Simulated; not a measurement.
# Cl_i (8-fold void) in SrCl2 (Fm-3m), charge +1

One charge state (+1) of a self-interstitial in SrCl2 (Fm-3m), run in a cell of 54 host atoms with 1 Cl put in.

Calculated with an electronic-structure code; plane-wave PAW DFT, PBEsol; relaxation and single points of a defect supercell at fixed charge in a uniform background.

## 1. Set-up

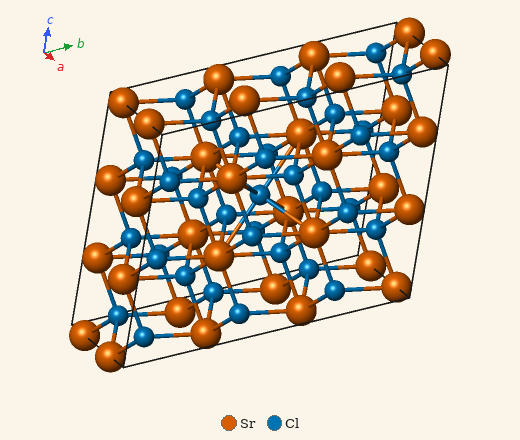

Start, viewed slightly off an axis; strontium orange, chlorine blue. Some periodic images of atoms are drawn too.

The cell holds 55 atoms: 18 Sr and 37 Cl. Cell: a = 9.769 Å, b = 14.653 Å, c = 14.653 Å, α = 60.0°, β = 60.0°, γ = 60.0°. It derives from SrCl2 (space group Fm-3m). Nearest the centre at fractional (0.250, 0.833, 0.167): Cl55 at 0.00 Å, Cl11 at 2.99 Å, Cl24 at 2.99 Å, Cl20 at 2.99 Å, Cl48 at 2.99 Å, Cl21 at 2.99 Å, Cl47 at 2.99 Å, Cl3 at 2.99 Å. The cell carries charge +1.

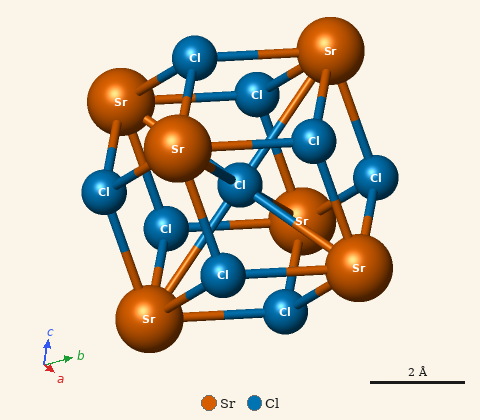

The atoms within 5 Å of the centre.

Coordinates:

```xyz
55
Lattice="0.0000 6.9077 6.9077 10.3615 0.0000 10.3615 10.3615 10.3615 0.0000" Properties=species:S:1:pos:R:3 pbc="T T T"
Sr    0.0000    0.0000    0.0000
Cl    5.1807    5.1807    5.1807
Cl    1.7269    1.7269    1.7269
Sr    3.4538    3.4538    0.0000
Cl    8.6346    8.6346    5.1807
Cl    5.1807    5.1807    1.7269
Sr    6.9077    6.9077    0.0000
Cl   12.0884   12.0884    5.1807
Cl    8.6346    8.6346    1.7269
Sr    3.4538    0.0000    3.4538
Cl    8.6346    5.1807    8.6346
Cl    5.1807    1.7269    5.1807
Sr    6.9077    3.4538    3.4538
Cl   12.0884    8.6346    8.6346
Cl    8.6346    5.1807    5.1807
Sr   10.3615    6.9077    3.4538
Cl   15.5422   12.0884    8.6346
Cl   12.0884    8.6346    5.1807
Sr    6.9077    0.0000    6.9077
Cl   12.0884    5.1807   12.0884
Cl    8.6346    1.7269    8.6346
Sr   10.3615    3.4538    6.9077
Cl   15.5422    8.6346   12.0884
Cl   12.0884    5.1807    8.6346
Sr   13.8153    6.9077    6.9077
Cl   18.9961   12.0884   12.0884
Cl   15.5422    8.6346    8.6346
Sr    0.0000    3.4538    3.4538
Cl    5.1807    8.6346    8.6346
Cl    1.7269    5.1807    5.1807
Sr    3.4538    6.9077    3.4538
Cl    8.6346   12.0884    8.6346
Cl    5.1807    8.6346    5.1807
Sr    6.9077   10.3615    3.4538
Cl   12.0884   15.5422    8.6346
Cl    8.6346   12.0884    5.1807
Sr    3.4538    3.4538    6.9077
Cl    8.6346    8.6346   12.0884
Cl    5.1807    5.1807    8.6346
Sr    6.9077    6.9077    6.9077
Cl   12.0884   12.0884   12.0884
Cl    8.6346    8.6346    8.6346
Sr   10.3615   10.3615    6.9077
Cl   15.5422   15.5422   12.0884
Cl   12.0884   12.0884    8.6346
Sr    6.9077    3.4538   10.3615
Cl   12.0884    8.6346   15.5422
Cl    8.6346    5.1807   12.0884
Sr   10.3615    6.9077   10.3615
Cl   15.5422   12.0884   15.5422
Cl   12.0884    8.6346   12.0884
Sr   13.8153   10.3615   10.3615
Cl   18.9961   15.5422   15.5422
Cl   15.5422   12.0884   12.0884
Cl   10.3615    3.4538   10.3615
```

Known beforehand: the electronic dielectric constant, 3.02, and the static one, 7.80, from a response run on this crystal (DFPT, PBEsol) at that run's own cell.

The cell's shortest repeat is 9.8 Å.

## 2. Geometry, PBEsol

Each atom starts 0.05 Å or so off its site in a random direction: a symmetric start keeps its symmetry, and would miss off-centre moves and Jahn–Teller distortions. Forces are taken at one point at (¼, ¼, ¼). The cell holds 1 electron fewer than the neutral one, with a uniform background that keeps it neutral on the whole.

A first try with fixed occupations did not converge (80 cycles in all, 75 s). This run has a Fermi–Dirac width of 0.01 eV.

File qp1.relax_smeared/input.yaml:

```yaml
crystal:
  lattice:
    - [0.0, 3.45382961, 3.45382961]
    - [3.45382961, 0.0, 3.45382961]
    - [3.45382961, 3.45382961, 0.0]
  atoms:
    - { symbol: Sr, position: [0.0, 0.0, 0.0] }
    - { symbol: Cl, position: [0.75, 0.75, 0.75] }
    - { symbol: Cl, position: [0.25, 0.25, 0.25] }
  supercell: [2, 3, 3]
  defects:
    - { interstitial: { symbol: Cl, position: [0.25, 0.833333, 0.166667] } }
total_charge: 1
basis:
  ecutwfc: 420
  xc_grid: 2
hamiltonian:
  xc: pbesol
kpoints:
  mp_grid: { grid: [1, 1, 1], shift: [0.25, 0.25, 0.25] }
scf:
  occupations: { method: fermi_dirac, width: 0.01 }
  max_iter: 80
output:
  forces: true
  charged_corrections: { epsilon: 3.02, static_epsilon: 7.8 }
relax:
  f_tol: 0.02
  max_steps: 80
  random_displacement: { amplitude: 0.05, seed: 4986 }
checkpoint:
  write: "../qp1.relax_smeared.run"
  compress: false
  write_wavefunctions: true
  write_every: 100000
```

The run is started by

```
$ dft run input.yaml --threads 4 --pin off --max-ram 7536MiB --backend cpu --events-out ev --progress --plain --runs-dir out
```

Numbers of over 12 decimals in the logs are rounded to 6 here.

What it wrote:

```text
[... repeated set-up lines and file paths are left out, and long positions are rounded to six places ...]
Engine: dft, aarch64-unknown-linux-gnu
Pseudopotentials: kind: paw
Pseudopotential: Sr, paw, valence charge 10, recommended cutoff 420 eV (normal), Sr.paw
Pseudopotential: Cl, paw, valence charge 7, recommended cutoff 420 eV (normal), Cl.paw
Functional definition: PBEsol
  exchange = pbesol_x
  correlation = pbesol_c
Crystal: 55 atoms, lattice volume = 1483.219 Å³
Basis set: ecut = 420 eV, 29085 PW (Γ), exchange–correlation on 144×200×200 points (8 copies of the dense FFT grid, shifted against one another)
Bands: 274, of which v1, the nominal top of the filled ones, is band 219 counted from 1 (218 counted from 0)
Symmetry: 1 space group operations
k-points: 1
Non-local potential: Sr, projectors of the file, l = 0: 3, l = 1: 2, l = 2: 2
Non-local potential: Cl, projectors of the file, l = 0: 2, l = 1: 2, l = 2: 2
PAW form: soft (Blöchl's): semilocal exchange-correlation on the pseudo side does not see the compensation charge
PAW frozen core: Sr, regenerated for the run's functional, and the local potential with it (the file was generated under x = pbe(κ = 0.804, μ = 0.219515), c = pbe(β = 0.066725))
PAW frozen core: Cl, regenerated for the run's functional, and the local potential with it (the file was generated under x = pbe(κ = 0.804, μ = 0.219515), c = pbe(β = 0.066725))
PAW one-centre angular grid: Sr, 110 points (default); XC on 64 Gauss nodes
PAW one-centre angular grid: Cl, 110 points (default); XC on 64 Gauss nodes
Initial density: superposition of atomic densities (neutral atoms scaled as one to the charged cell's electrons: chi_scale 0, normalization atom), corrected by the library's trained network
Initial wavefunctions: pseudopotential atomic-orbital guess
Functional: x = pbesol(κ = 0.804, μ = 0.123457), c = pbesol(β = 0.046)
SCF iter   1: F=—  HF=-102248.893727 eV  |F-HF|=—  |Δ(HF+E_count)|=         —  Δρ=1.24e-2  dr2=8.66e0  ethr=1.77e-3  ⟨swp⟩=13.0  Hψ=1690  notcnv=0  defer=6
preconditioner: auto → LDOS  [metal: Δε(μ)=0.017 eV  Ē_g=13.578 eV  σ=0.010 eV  W_gap=0.39  n_scr=280 (ndim 8)  ℏωp=19.3 eV  f_vac=0.084  D(μ)=93.99/eV (n_scr^D=976)  β→1.0]
SCF iter   2: F=—  HF=-102248.532053 eV  |F-HF|=—  |Δ(HF+E_count)|=   3.62e-1  Δρ=1.75e-2  dr2=8.80e0  ethr=1.77e-3  ⟨swp⟩=3.0  Hψ=439  notcnv=0  defer=48
SCF iter   3: F=—  HF=-102248.101238 eV  |F-HF|=—  |Δ(HF+E_count)|=   4.31e-1  Δρ=1.81e-2  dr2=7.17e0  ethr=1.77e-3  ⟨swp⟩=3.0  Hψ=433  notcnv=0  defer=48
SCF iter   4: F=—  HF=-102247.197049 eV  |F-HF|=—  |Δ(HF+E_count)|=   9.04e-1  Δρ=1.24e-2  dr2=2.32e0  ethr=1.64e-3  ⟨swp⟩=3.0  Hψ=329  notcnv=0  defer=48
SCF iter   5: F=—  HF=-102247.062824 eV  |F-HF|=—  |Δ(HF+E_count)|=   1.34e-1  Δρ=6.92e-3  dr2=1.19e0  ethr=5.30e-4  ⟨swp⟩=4.0  Hψ=487  notcnv=0  defer=44
SCF iter   6: F=—  HF=-102247.022266 eV  |F-HF|=—  |Δ(HF+E_count)|=   4.06e-2  Δρ=4.73e-3  dr2=5.60e-1  ethr=2.71e-4  ⟨swp⟩=1.0  Hψ=230  notcnv=0  defer=44
SCF iter   7: F=—  HF=-102246.997887 eV  |F-HF|=—  |Δ(HF+E_count)|=   2.44e-2  Δρ=5.33e-3  dr2=6.17e-1  ethr=1.28e-4  ⟨swp⟩=1.0  Hψ=230  notcnv=0  defer=44
SCF iter   8: F=—  HF=-102246.975976 eV  |F-HF|=—  |Δ(HF+E_count)|=   2.19e-2  Δρ=2.33e-3  dr2=1.77e-1  ethr=1.28e-4  ⟨swp⟩=1.0  Hψ=230  notcnv=0  defer=44
SCF iter   9: F=—  HF=-102246.981983 eV  |F-HF|=—  |Δ(HF+E_count)|=   6.01e-3  Δρ=4.87e-3  dr2=2.80e-1  ethr=4.05e-5  ⟨swp⟩=2.0  Hψ=386  notcnv=0  defer=44
SCF iter  10: F=—  HF=-102246.969851 eV  |F-HF|=—  |Δ(HF+E_count)|=   1.21e-2  Δρ=2.71e-3  dr2=8.40e-2  ethr=4.05e-5  ⟨swp⟩=1.0  Hψ=230  notcnv=0  defer=44
SCF iter  11: F=—  HF=-102246.965929 eV  |F-HF|=—  |Δ(HF+E_count)|=   3.92e-3  Δρ=1.84e-3  dr2=6.72e-2  ethr=1.92e-5  ⟨swp⟩=2.0  Hψ=474  notcnv=0  defer=44
SCF iter  12: F=—  HF=-102246.963833 eV  |F-HF|=—  |Δ(HF+E_count)|=   2.10e-3  Δρ=1.24e-3  dr2=3.47e-2  ethr=1.53e-5  ⟨swp⟩=1.0  Hψ=230  notcnv=0  defer=44
SCF iter  13: F=—  HF=-102246.962353 eV  |F-HF|=—  |Δ(HF+E_count)|=   1.48e-3  Δρ=6.13e-4  dr2=9.92e-3  ethr=7.91e-6  ⟨swp⟩=1.0  Hψ=230  notcnv=0  defer=44
SCF iter  14: F=—  HF=-102246.962330 eV  |F-HF|=—  |Δ(HF+E_count)|=   2.26e-5  Δρ=2.81e-4  dr2=2.97e-3  ethr=2.26e-6  ⟨swp⟩=1.0  Hψ=230  notcnv=0  defer=44
SCF iter  15: F=—  HF=-102246.962371 eV  |F-HF|=—  |Δ(HF+E_count)|=   4.01e-5  Δρ=4.99e-4  dr2=5.31e-3  ethr=6.77e-7  ⟨swp⟩=2.0  Hψ=231  notcnv=0  defer=44
SCF iter  16: F=—  HF=-102246.962057 eV  |F-HF|=—  |Δ(HF+E_count)|=   3.14e-4  Δρ=2.54e-4  dr2=1.63e-3  ethr=6.77e-7  ⟨swp⟩=2.0  Hψ=233  notcnv=0  defer=44
SCF iter  17: F=—  HF=-102246.961978 eV  |F-HF|=—  |Δ(HF+E_count)|=   7.88e-5  Δρ=2.28e-4  dr2=1.56e-3  ethr=3.73e-7  ⟨swp⟩=1.0  Hψ=230  notcnv=0  defer=44
SCF iter  18: F=—  HF=-102246.961899 eV  |F-HF|=—  |Δ(HF+E_count)|=   7.91e-5  Δρ=2.01e-4  dr2=1.21e-3  ethr=3.56e-7  ⟨swp⟩=1.0  Hψ=230  notcnv=0  defer=44
SCF iter  19: F=—  HF=-102246.961817 eV  |F-HF|=—  |Δ(HF+E_count)|=   8.16e-5  Δρ=1.89e-4  dr2=7.52e-4  ethr=2.77e-7  ⟨swp⟩=1.0  Hψ=230  notcnv=0  defer=44
SCF iter  20: F=—  HF=-102246.961753 eV  |F-HF|=—  |Δ(HF+E_count)|=   6.37e-5  Δρ=1.10e-4  dr2=4.15e-4  ethr=1.72e-7  ⟨swp⟩=1.0  Hψ=230  notcnv=0  defer=44
SCF iter  21: F=—  HF=-102246.961743 eV  |F-HF|=—  |Δ(HF+E_count)|=   1.01e-5  Δρ=1.03e-4  dr2=3.58e-4  ethr=9.48e-8  ⟨swp⟩=1.0  Hψ=230  notcnv=0  defer=44
SCF iter  22: F=—  HF=-102246.961741 eV  |F-HF|=—  |Δ(HF+E_count)|=   2.45e-6  Δρ=9.26e-5  dr2=3.07e-4  ethr=8.17e-8  ⟨swp⟩=1.0  Hψ=230  notcnv=0  defer=44
SCF iter  23: F=—  HF=-102246.961738 eV  |F-HF|=—  |Δ(HF+E_count)|=   2.39e-6  Δρ=8.90e-5  dr2=2.37e-4  ethr=7.01e-8  ⟨swp⟩=1.0  Hψ=230  notcnv=0  defer=44
SCF iter  24: F=—  HF=-102246.961727 eV  |F-HF|=—  |Δ(HF+E_count)|=   1.11e-5  Δρ=6.89e-5  dr2=1.71e-4  ethr=5.42e-8  ⟨swp⟩=1.0  Hψ=230  notcnv=0  defer=44
SCF iter  25: F=—  HF=-102246.961720 eV  |F-HF|=—  |Δ(HF+E_count)|=   7.60e-6  Δρ=6.10e-5  dr2=1.34e-4  ethr=3.90e-8  ⟨swp⟩=1.0  Hψ=230  notcnv=0  defer=44
SCF iter  26: F=—  HF=-102246.961716 eV  |F-HF|=—  |Δ(HF+E_count)|=   3.86e-6  Δρ=6.61e-5  dr2=1.27e-4  ethr=3.06e-8  ⟨swp⟩=1.0  Hψ=230  notcnv=0  defer=44
SCF iter  27: F=—  HF=-102246.961710 eV  |F-HF|=—  |Δ(HF+E_count)|=   5.86e-6  Δρ=5.74e-5  dr2=8.45e-5  ethr=2.90e-8  ⟨swp⟩=1.0  Hψ=230  notcnv=0  defer=44
SCF iter  28: F=—  HF=-102246.961704 eV  |F-HF|=—  |Δ(HF+E_count)|=   5.58e-6  Δρ=3.92e-5  dr2=5.06e-5  ethr=1.93e-8  ⟨swp⟩=1.0  Hψ=230  notcnv=0  defer=44
SCF iter  29: F=—  HF=-102246.961701 eV  |F-HF|=—  |Δ(HF+E_count)|=   3.20e-6  Δρ=3.82e-5  dr2=4.32e-5  ethr=1.15e-8  ⟨swp⟩=1.0  Hψ=230  notcnv=0  defer=44
[...]
relax step   8: F+E_penalty+E_count = -102247.33625271 eV  Δ(F+E_penalty+E_count) = -1.641e-3 eV  max|allowed force component| = 1.674e-2 eV/Å  Δτ_max = 0.0112 Å  (26 SCF iters, accepted)
relax step   9: F+E_penalty+E_count = -102247.33906227 eV  Δ(F+E_penalty+E_count) = -2.810e-3 eV  max|allowed force component| = 2.579e-2 eV/Å  Δτ_max = 0.0253 Å  (16 SCF iters, accepted)
relax step  10: F+E_penalty+E_count = -102247.29135745 eV  Δ(F+E_penalty+E_count) = +4.770e-2 eV  max|allowed force component| = 2.788e-1 eV/Å  Δτ_max = 0.1952 Å  (15 SCF iters, dr2 threshold 4.26e-7 eV, rejected (line search))
relax step  11: F+E_penalty+E_count = -102247.34424410 eV  Δ(F+E_penalty+E_count) = -5.182e-3 eV  max|allowed force component| = 4.384e-2 eV/Å  Δτ_max = 0.0321 Å  (17 SCF iters, accepted)
relax step  12: F+E_penalty+E_count = -102247.35486846 eV  Δ(F+E_penalty+E_count) = -1.062e-2 eV  max|allowed force component| = 5.577e-2 eV/Å  Δτ_max = 0.0473 Å  (11 SCF iters, dr2 threshold 1.92e-6 eV, accepted)
relax step  13: F+E_penalty+E_count = -102247.38350919 eV  Δ(F+E_penalty+E_count) = -2.864e-2 eV  max|allowed force component| = 1.370e-1 eV/Å  Δτ_max = 0.0706 Å  (16 SCF iters, dr2 threshold 3.11e-6 eV, accepted)
relax step  14: F+E_penalty+E_count = -102247.52840917 eV  Δ(F+E_penalty+E_count) = -1.449e-1 eV  max|allowed force component| = 3.649e-1 eV/Å  Δτ_max = 0.1577 Å  (11 SCF iters, dr2 threshold 1.88e-5 eV, accepted)
relax step  15: F+E_penalty+E_count = -102247.86894673 eV  Δ(F+E_penalty+E_count) = -3.405e-1 eV  max|allowed force component| = 5.665e-1 eV/Å  Δτ_max = 0.1311 Å  (7 SCF iters, dr2 threshold 1.00e-4 eV, accepted)
relax step  16: F+E_penalty+E_count = -102248.20955671 eV  Δ(F+E_penalty+E_count) = -3.406e-1 eV  max|allowed force component| = 2.658e-1 eV/Å  Δτ_max = 0.1952 Å  (5 SCF iters, dr2 threshold 1.00e-4 eV, accepted)
relax step  17: F+E_penalty+E_count = -102248.12463189 eV  Δ(F+E_penalty+E_count) = +8.492e-2 eV  max|allowed force component| = 6.601e-1 eV/Å  Δτ_max = 0.1910 Å  (6 SCF iters, dr2 threshold 1.55e-5 eV, rejected (line search))
relax step  18: F+E_penalty+E_count = -102248.26295577 eV  Δ(F+E_penalty+E_count) = -5.340e-2 eV  max|allowed force component| = 8.641e-2 eV/Å  Δτ_max = 0.0778 Å  (8 SCF iters, accepted)
relax step  19: F+E_penalty+E_count = -102248.26867764 eV  Δ(F+E_penalty+E_count) = -5.722e-3 eV  max|allowed force component| = 5.277e-2 eV/Å  Δτ_max = 0.0301 Å  (7 SCF iters, dr2 threshold 7.90e-7 eV, accepted)
SCF iter   1: F=—  HF=-102248.274965 eV  |F-HF|=—  |Δ(HF+E_count)|=         —  Δρ=6.80e-4  dr2=1.24e-2  ethr=2.46e-5  ⟨swp⟩=7.0  Hψ=762  notcnv=0  defer=48
SCF iter   2: F=—  HF=-102248.272095 eV  |F-HF|=—  |Δ(HF+E_count)|=   2.87e-3  Δρ=3.03e-4  dr2=1.83e-3  ethr=2.83e-6  ⟨swp⟩=2.0  Hψ=420  notcnv=0  defer=48
SCF iter   3: F=—  HF=-102248.271585 eV  |F-HF|=—  |Δ(HF+E_count)|=   5.10e-4  Δρ=8.41e-5  dr2=8.11e-5  ethr=4.18e-7  ⟨swp⟩=3.0  Hψ=378  notcnv=0  defer=48
SCF iter   4: F=—  HF=-102248.271899 eV  |F-HF|=—  |Δ(HF+E_count)|=   3.15e-4  Δρ=3.09e-5  dr2=2.58e-5  ethr=1.85e-8  ⟨swp⟩=2.0  Hψ=441  notcnv=0  defer=48
SCF iter   5: F=—  HF=-102248.271900 eV  |F-HF|=—  |Δ(HF+E_count)|=   6.20e-7  Δρ=1.33e-5  dr2=5.32e-6  ethr=5.90e-9  ⟨swp⟩=2.0  Hψ=427  notcnv=0  defer=48
SCF iter   6: F=—  HF=-102248.271900 eV  |F-HF|=—  |Δ(HF+E_count)|=   4.50e-7  Δρ=3.98e-6  dr2=3.32e-7  ethr=1.21e-9  ⟨swp⟩=2.0  Hψ=399  notcnv=0  defer=48
SCF iter   7: F=-102248.271901 eV  HF=-102248.271901 eV  |F-HF|=5.42e-8  |Δ(HF+E_count)|=   6.65e-7  Δρ=1.01e-6  dr2=3.26e-8  ethr=2.28e-11  ⟨swp⟩=4.0  Hψ=916  notcnv=0
SCF 20 converged in 7 iterations: F = -102248.271901 eV  dr2 = 3.26e-8
relax step  20: F+E_penalty+E_count = -102248.27190115 eV  Δ(F+E_penalty+E_count) = -3.224e-3 eV  max|allowed force component| = 1.615e-2 eV/Å  Δτ_max = 0.0201 Å  (7 SCF iters, accepted)
NSCF: frozen V_eff on 1 k-points
the band table was solved once a step of the walk had ended and its energy, with any forces and stress, was formed, with the checks that follow a solve (1262 applications of the Hamiltonian). They found nothing against the state; [...]
SCF converged after 7 iterations
Free energy (F): -102248.271901 eV
Harris-Foulkes:  -102248.271901 eV  (|F-HF|=5.42e-8)
Internal energy: -102248.271901 eV  (E = F + TS)
E sigma→0 (E₀):  -102248.271901 eV
Fermi energy:    4.316998 eV
--- Per-component energies (eV) ---
  E_band       = -2521.221531
  E_kinetic    = 10378.891704
  E_local      = -21277.503678  (includes V_loc(G=0)·N_el)
  E_nonlocal   = 4729.337471
  E_hartree    = 5857.561055
  E_xc         = -7024.327589
  E_vxc        = -7416.109128  (∫ρ·V_xc dr)
  E_paw        = -71348.213280  (= ΣΔE_a)
  E_vpaw       = -650.965024  (= ΣTr[D̂ρ^β])
  E_aug_tail   = 0.003451  (compensation charges beyond the density's cutoff)
  E_ewald      = -23569.341276
  E_core_change = 5.320242  (= ΣΔE_core)
  E_smearing   = -0.000000  (= −TS)
  E_closure    = -0.000000  (closes the sum)
  E_deformation_potential = 12.022073  (in the stress; not in F)
  Σ components = -102248.271901   (vs F -102248.271901, Δ=0.00e0)
--- Forces (eV/Å), atoms counted from 1 ---
  atom   1  Sr    -0.00371525    -0.00484543     0.01148035
  atom   2  Cl     0.00066546     0.00057524     0.00043950
  atom   3  Cl    -0.00157286    -0.00248693     0.00274495
  [... 7 atoms left out ...]
  atom  11  Cl     0.00233255     0.00377365    -0.00045866
  [... 8 atoms left out ...]
  atom  20  Cl    -0.00064025    -0.00299945    -0.00008544
  atom  21  Cl     0.00167226     0.00409487     0.00003676
  [... 2 atoms left out ...]
  atom  24  Cl    -0.00437739    -0.00651090    -0.00067176
  [... 1 atom left out ...]
  atom  26  Cl     0.00354110     0.00473376    -0.00107241
  [... 20 atoms left out ...]
  atom  47  Cl     0.00159933    -0.00399847     0.00283523
  atom  48  Cl    -0.00137641     0.00288297    -0.00802173
  atom  49  Sr     0.01190356     0.00433922    -0.01614712
  [... 5 atoms left out ...]
  atom  55  Cl    -0.00440210     0.00400865     0.00312068
  max |Σ_I F_I| component: 2.09e-5 eV/Å
--- Charged-cell corrections in eV (Makov–Payne, q = +1.000 e, ε = 7.800) ---
  F (periodic)     = -102248.271901  (uncorrected; the corrections below are reported, never added to it)
  E_corr1          = +0.226979  (monopole, q²α_M/2εL)
  F Makov-Payne    = -102248.044922  (F + E_corr1; no measured alignment; for a localised charge, not one spread in a band: unchecked)
  no potential alignment in this run, which stands beside a crystal: run the host's input off dft write-host-input, and read the two finished runs by dft place-levels (neither reads a slab, a wire or a sheet, whose cell leaves a vacuum)
--- Band table (eV) ---
  k-point 0: bands = ["-29.2464", "-29.2448", "-29.2181", "-29.2174", [... 266 left out ...] "10.7935", "10.8195", "10.8712", "10.8953"]
--- Relaxed structure (20 steps of the walk, 18 accepted, 0 SCFs on fresh bases) ---
  F+E_penalty+E_count = -102248.27190115 eV   max|allowed force component| = 1.615e-2 eV/Å
  atoms:
    - { symbol: Sr, position: [-0.006726, -0.006041, -0.003905] }
    - { symbol: Cl, position: [0.374963, 0.248398, 0.250437] }
    - { symbol: Cl, position: [0.153105, 0.026130, 0.102972] }
    [... 7 atoms left out ...]
    - { symbol: Cl, position: [0.346277, 0.641906, 0.229865] }
    [... 8 atoms left out ...]
    - { symbol: Cl, position: [0.381865, 0.920101, 0.256093] }
    - { symbol: Cl, position: [0.117868, 0.747758, 0.076651] }
    [... 2 atoms left out ...]
    - { symbol: Cl, position: [0.119392, 0.744265, 0.431649] }
    [... 1 atom left out ...]
    - { symbol: Cl, position: [0.380518, 0.923549, 0.901263] }
    [... 20 atoms left out ...]
    - { symbol: Cl, position: [0.853003, 0.920328, 0.254518] }
    - { symbol: Cl, position: [0.646699, 0.747504, 0.078400] }
    - { symbol: Sr, position: [0.506774, 0.673798, 0.336551] }
    [... 5 atoms left out ...]
    - { symbol: Cl, position: [0.249577, 0.834095, 0.166426] }
```

The job ended after 9 min (4 threads of Arm Neoverse V1, shared host; peak memory 2.4 GiB).

(Continued in part 2 of 2.)

[Logs are printed without paths, hosts, clocks, repeated set-up lines and the standing remarks that a program may print on its own settings, such as how far it seeks lower states.]

[Hosts, paths, dates, database ids (printed as entryN), source tags and the programs' standing remarks are cut or masked in the printed files.]

[A defect's name tells the site on which it was built; relaxed atoms can leave that site.]

[For some hosts the program warned that the k-mesh of the response run may be too coarse for force constants and the static dielectric constant; such warnings are not shown here.]
